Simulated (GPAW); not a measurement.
# Which band structure is which?

MoS₂ and WS₂ in one structure type (P6₃/mmc), both from an LDA calculation by GPAW. They differ in one element alone, Mo and W, which stand in one column of the periodic table. Each panel has its zero at its own valence-band top.

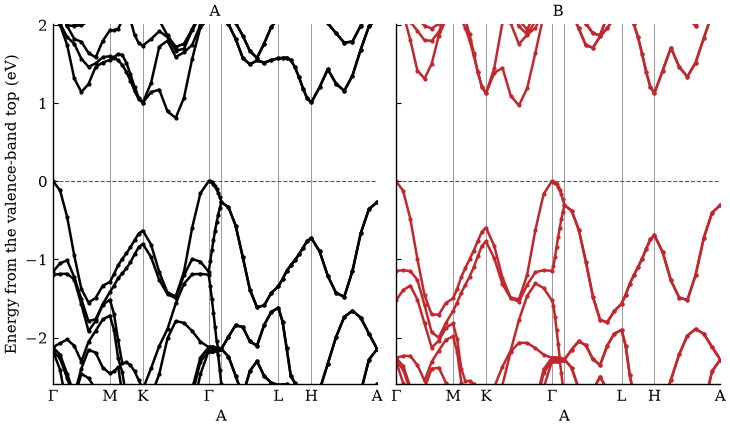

**Which panel shows which compound? The gap rises down the column in these runs.**

A is MoS₂ and B is WS₂.

| compound | a (Å) | gap on the path (eV) | kind | valence top | conduction bottom |
| --- | --- | --- | --- | --- | --- |
| MoS₂ | 3.17 | 0.81 | indirect | Γ | between Γ and K (about 50 % of the way from Γ) |
| WS₂ | 3.18 | 0.97 | indirect | Γ | between K and Γ (about 50 % of the way from K) |

Both gaps are indirect on this path. Spin–orbit coupling is left out, which matters most for the heaviest of them.

Wall times in the study that this comes from, which may hold more runs than are used here (GPAW, LDA, 6 atoms, cutoff 450 eV), on shared hosts:

| run | formula | k-mesh | hardware | wall time |
| --- | --- | --- | --- | --- |
| SCF | MoS2 | 9×9×2 | 4 MPI ranks of Arm Neoverse V2 | 10 s |
| bands | MoS2 | – | 4 MPI ranks of Arm Neoverse V2 | 24 s |
| SCF | WS2 | 9×9×2 | 4 MPI ranks of Intel Xeon Platinum 8259CL at 2.50GHz (Skylake/Cascade Lake) | 14 s |
| bands | WS2 | – | 4 MPI ranks of Intel Xeon Platinum 8259CL at 2.50GHz (Skylake/Cascade Lake) | 28 s |

Each time is that of one step. Some steps read the files of earlier runs, which need not all be listed here.
